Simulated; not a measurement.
Single-point calculation of SrRh$_{2}$

- system: SrRh$_{2}$ (Fd-3m, 6 atoms in the cell)
- method: DFT, PBE, plane waves, PAW, no spin polarisation

The structure derives from an entry of the Crystallography Open Database. Figures and captions count atoms from 1; the log counts them from 0 in places.

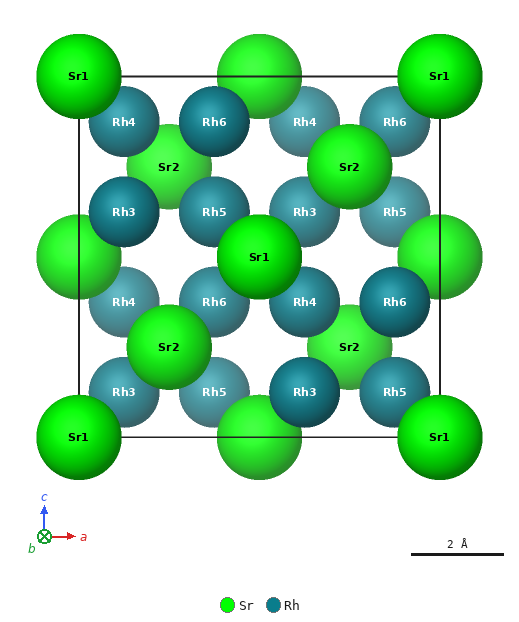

**Figure 1.** The structure as given in the input (spheres-only view of the cell 4 times as large as that of the calculation, set on its symmetry axes, along the b axis; atoms are numbered from 1 in the order of the input).

## The input
```yaml
crystal:
  lattice:
    - [0.0, 3.9510281365, 3.9510281365]
    - [3.9510281365, 0.0, 3.9510281365]
    - [3.9510281365, 3.9510281365, 0.0]
  atoms:
    - { symbol: Sr, position: [0.0, 0.0, 0.0] }
    - { symbol: Sr, position: [0.25, 0.25, 0.25] }
    - { symbol: Rh, position: [0.625, 0.625, 0.625] }
    - { symbol: Rh, position: [0.125, 0.625, 0.625] }
    - { symbol: Rh, position: [0.625, 0.625, 0.125] }
    - { symbol: Rh, position: [0.625, 0.125, 0.625] }
basis:
  ecutwfc: 240.0
kpoints:
  mp_grid: { grid: [8, 8, 8] }
hamiltonian:
  xc: pbe
scf:
  occupations: { method: fermi_dirac, width: 0.15 }
output:
  forces: true
  stress: true
  eigenvalues: true
  write_density: true
  write_potential: true
  elf: true
  volumetric_format: npy
```

Machine: 1 thread of Arm Neoverse N1, 60 GiB of memory available, shared host.

Run as:
```bash
dft run input.yaml --threads 1 --pin off --max-ram 2560MiB --backend cpu --events-out ev --progress --plain --runs-dir out
```

## Log
```
Warning: basis.ecutwfc = 240 eV is below the records' recommended 420 eV, and the density's cutoff is lower with it unless basis.ecutrho_ratio is high enough to keep the records' density cutoff: compare with a run at a higher cutoff
band count auto-derived: 54 (N_el = 88.0; filled up to band 44; 53 by the electrons, moments and atoms)
Engine: dft, aarch64-unknown-linux-gnu
Pseudopotentials: kind: paw
Pseudopotential: Sr, paw, valence charge 10, recommended cutoff 420 eV (normal), Sr.paw
Pseudopotential: Rh, paw, valence charge 17, recommended cutoff 420 eV (normal), Rh.paw
Functional definition: PBE
  parameter kappa = 0.804
  parameter beta = 0.06672455060314922
  exchange = pbe_x(kappa = kappa, mu = beta*pi^2/3)
  correlation = pbe_c(beta = beta)
Crystal: 6 atoms, lattice volume = 123.356 Å³
Basis set: ecut = 240 eV, 1037 PW (Γ), exchange–correlation on 60×60×60 points (8 copies of the dense FFT grid, shifted against one another)
Bands: 54, of which v1, the nominal top of the filled ones, is band 44 counted from 1 (43 counted from 0)
Symmetry: 48 space group operations
Space group: Fd-3m (ITA 227), of the structure as read, at distance tolerance 5.0e-5 Å
k-points: 29 of 512
Non-local potential: Sr, projectors of the file, l = 0: 3, l = 1: 2, l = 2: 2
Non-local potential: Rh, projectors of the file, l = 0: 3, l = 1: 2, l = 2: 2, l = 3: 1
PAW form: soft (Blöchl's): semilocal exchange-correlation on the pseudo side does not see the compensation charge
PAW one-centre angular grid: Sr, 110 points (default); XC on 64 Gauss nodes
PAW one-centre angular grid: Rh, 590 points (default); XC on 64 Gauss nodes
Initial density: superposition of atomic densities (neutral atoms: chi_scale 0, normalization atom), corrected by the library's trained network
Initial wavefunctions: pseudopotential atomic-orbital guess
Functional: x = pbe(κ = 0.804, μ = 0.2195149727645171), c = pbe(β = 0.06672455060314922)
SCF iter   1: F=—  HF=-32692.679637 eV  |F-HF|=—  |Δ(HF+E_count)|=         —  Δρ=4.29e-2  dr2=8.58e-1  ethr=1.77e-3  ⟨swp⟩=6.8  Hψ=6184  notcnv=0
preconditioner: auto → Kerker (q_TF=auto, 2.579 Å⁻¹)  [metal: Δε(μ)=0.064 eV  Ē_g=7.969 eV  σ=0.150 eV  W_gap=0.11  n_scr=26 (ndim 8)  ℏωp=24.1 eV  f_vac=0.000  D(μ)=6.83/eV (n_scr^D=58)]
SCF iter   2: F=—  HF=-32692.462336 eV  |F-HF|=—  |Δ(HF+E_count)|=   2.17e-1  Δρ=2.03e-2  dr2=1.51e-1  ethr=9.75e-4  ⟨swp⟩=3.0  Hψ=3073  notcnv=0
SCF iter   3: F=—  HF=-32692.428451 eV  |F-HF|=—  |Δ(HF+E_count)|=   3.39e-2  Δρ=4.19e-3  dr2=1.91e-2  ethr=1.71e-4  ⟨swp⟩=2.0  Hψ=2850  notcnv=0
SCF iter   4: F=—  HF=-32692.426581 eV  |F-HF|=—  |Δ(HF+E_count)|=   1.87e-3  Δρ=1.12e-3  dr2=1.71e-3  ethr=2.17e-5  ⟨swp⟩=2.0  Hψ=2061  notcnv=0
SCF iter   5: F=—  HF=-32692.426351 eV  |F-HF|=—  |Δ(HF+E_count)|=   2.30e-4  Δρ=3.51e-4  dr2=2.35e-4  ethr=1.94e-6  ⟨swp⟩=1.1  Hψ=1569  notcnv=0
SCF iter   6: F=—  HF=-32692.426317 eV  |F-HF|=—  |Δ(HF+E_count)|=   3.42e-5  Δρ=8.59e-5  dr2=2.41e-5  ethr=2.67e-7  ⟨swp⟩=1.7  Hψ=1607  notcnv=0
SCF iter   7: F=—  HF=-32692.426305 eV  |F-HF|=—  |Δ(HF+E_count)|=   1.21e-5  Δρ=2.40e-5  dr2=1.46e-6  ethr=2.74e-8  ⟨swp⟩=2.0  Hψ=1794  notcnv=0
SCF iter   8: F=-32692.426305 eV  HF=-32692.426305 eV  |F-HF|=3.16e-8  |Δ(HF+E_count)|=   1.78e-7  Δρ=4.29e-6  dr2=4.20e-8  ethr=1.14e-10  ⟨swp⟩=7.3  Hψ=10351  notcnv=0
SCF 1 converged in 8 iterations: F = -32692.426305 eV  dr2 = 4.20e-8
  greatest PAW one-centre occupation: 1.014 electrons in one spin orbital (limit 2), on the Rh atom at site 2 (counted from 0), in its partial waves of l = 1
SCF converged after 8 iterations
Free energy (F): -32692.426305 eV
Harris-Foulkes:  -32692.426305 eV  (|F-HF|=3.16e-8)
Internal energy: -32691.904782 eV  (E = F + TS)
E sigma→0 (E₀):  -32692.165544 eV
Entropy (-TS):   -0.521523 eV (-86.920 meV/atom)
Fermi energy:    13.882696 eV
--- Per-component energies (eV) ---
  E_band       = -916.783292
  E_kinetic    = 2821.903653
  E_local      = -10302.507538  (includes V_loc(G=0)·N_el)
  E_nonlocal   = 1776.437366
  E_hartree    = 3691.623345
  E_xc         = -1239.393781
  E_vxc        = -1444.783204  (∫ρ·V_xc dr)
  E_paw        = -19722.042386  (= ΣΔE_a)
  E_vpaw       = -1151.115455  (= ΣTr[D̂ρ^β])
  E_aug_tail   = 0.016967  (compensation charges beyond the density's cutoff)
  E_ewald      = -9717.942409
  E_smearing   = -0.521523  (= −TS)
  E_closure    = -0.000000  (closes the sum)
  Σ components = -32692.426305   (vs F -32692.426305, Δ=0.00e0)
--- Forces (eV/Å), atoms counted from 1 ---
  atom   1  Sr     0.00000000     0.00000000    -0.00000000
  atom   2  Sr     0.00000000     0.00000000    -0.00000000
  atom   3  Rh     0.00000000    -0.00000000    -0.00000000
  atom   4  Rh     0.00000000    -0.00000000     0.00000000
  atom   5  Rh     0.00000000    -0.00000000     0.00000000
  atom   6  Rh     0.00000000     0.00000000    -0.00000000
  max |Σ_I F_I| component: 2.02e-18 eV/Å
--- Stress (GPa, compression-positive) ---
       -2.774332      -0.000000       0.000000
       -0.000000      -2.774332       0.000000
        0.000000       0.000000      -2.774332
  P = ⅓ Tr σ = -2.7743 GPa (-27.743 kbar)
--- Band table (eV; the first three rows and the last of 29) ---
  k-point 0: bands = ["-64.4628", "-64.4090", "-64.4090", "-64.4090", "-32.4594", "-32.2172", "-32.2172", "-32.2172", "-32.0173", "-32.0173", "-31.9899", "-31.9899", "-31.9899", "-31.9098", "-31.9098", "-31.9098", "-20.6015", "-20.4486", "-2.8594", "-2.8594", "-2.8594", "-2.4418", "-2.4418", "-2.4418", "8.4435", "9.8938", "10.3603", "10.3603", "10.3603", "11.0783", "11.0783", "11.6272", "11.6272", "11.6272", "13.4384", "13.4384", "13.4384", "13.5507", "13.5507", "13.5507", "13.5765", "13.5765", "15.1900", "15.1900", "15.2445", "15.2445", "15.2445", "15.7080", "15.7080", "15.7080", "16.3477", "17.9375", "17.9375", "17.9375"]
  k-point 1: bands = ["-64.4550", "-64.4089", "-64.4089", "-64.4084", "-32.4608", "-32.2120", "-32.2082", "-32.2082", "-32.0126", "-32.0126", "-31.9753", "-31.9753", "-31.9552", "-31.9006", "-31.9002", "-31.9002", "-20.5960", "-20.4531", "-2.8663", "-2.8663", "-2.8576", "-2.4459", "-2.4332", "-2.4332", "8.5855", "10.0155", "10.4222", "10.4392", "10.4392", "11.1617", "11.1617", "11.5867", "11.6625", "11.6625", "13.3374", "13.3725", "13.3725", "13.4497", "13.4497", "13.5530", "13.5893", "13.5893", "14.6824", "14.6824", "15.2186", "15.3576", "15.5643", "15.5643", "15.9363", "16.1059", "16.1059", "17.8541", "17.8541", "18.4357"]
  k-point 2: bands = ["-64.4479", "-64.4160", "-64.4116", "-64.4116", "-32.4480", "-32.2412", "-32.2069", "-32.2069", "-32.0280", "-32.0280", "-31.9776", "-31.9531", "-31.9531", "-31.9245", "-31.9245", "-31.9090", "-20.5845", "-20.4649", "-2.8801", "-2.8801", "-2.8610", "-2.4559", "-2.4161", "-2.4161", "8.9445", "10.2896", "10.5245", "10.6029", "10.6029", "11.2848", "11.2848", "11.4276", "11.7395", "11.7395", "12.8912", "13.0567", "13.0567", "13.2669", "13.2669", "13.4718", "13.5812", "13.5812", "14.0656", "14.0656", "14.1481", "15.2258", "15.8676", "16.0894", "16.0894", "16.5696", "16.5696", "17.6694", "17.6694", "18.8974"]
  k-point 28: bands = ["-64.4384", "-64.4384", "-64.4123", "-64.4123", "-32.3452", "-32.3452", "-32.1953", "-32.1953", "-32.0424", "-32.0424", "-31.9942", "-31.9942", "-31.9627", "-31.9627", "-31.9440", "-31.9440", "-20.5250", "-20.5250", "-2.9648", "-2.9648", "-2.6552", "-2.6552", "-2.3405", "-2.3405", "10.4931", "10.4931", "11.0520", "11.0520", "11.4031", "11.4031", "11.4825", "11.4825", "12.1238", "12.1238", "12.1242", "12.1242", "12.5350", "12.5350", "12.5560", "12.5560", "13.2058", "13.2058", "13.2586", "13.2586", "14.0055", "14.0055", "15.2413", "15.2413", "17.5098", "17.5098", "17.7345", "17.7345", "18.9417", "18.9417"]
```

## Summary

| quantity | value |
| --- | --- |
| outcome | converged |
| space group (tolerance 0.01 Å) | Fd-3m (227) |
| electrons treated | 88 |
| free energy | −32692.4263 eV |
| Fermi energy | 13.883 eV |
| gap on the k-point mesh | none (metallic) |
| pressure | −2.77 GPa |
| largest force (length of the vector) | under 0.001 eV/Å |
| wall time | 12 s |
| peak memory | 0.42 GiB |

## Remarks

Settings chosen away from the usual ones: volume x 1.03. These settings are looser than, or depart from, a standard set-up, so the numbers are not reference values for this system. Results for this metal are sensitive to the k-point mesh. Warnings of the run: the cutoff is below the recommended one.
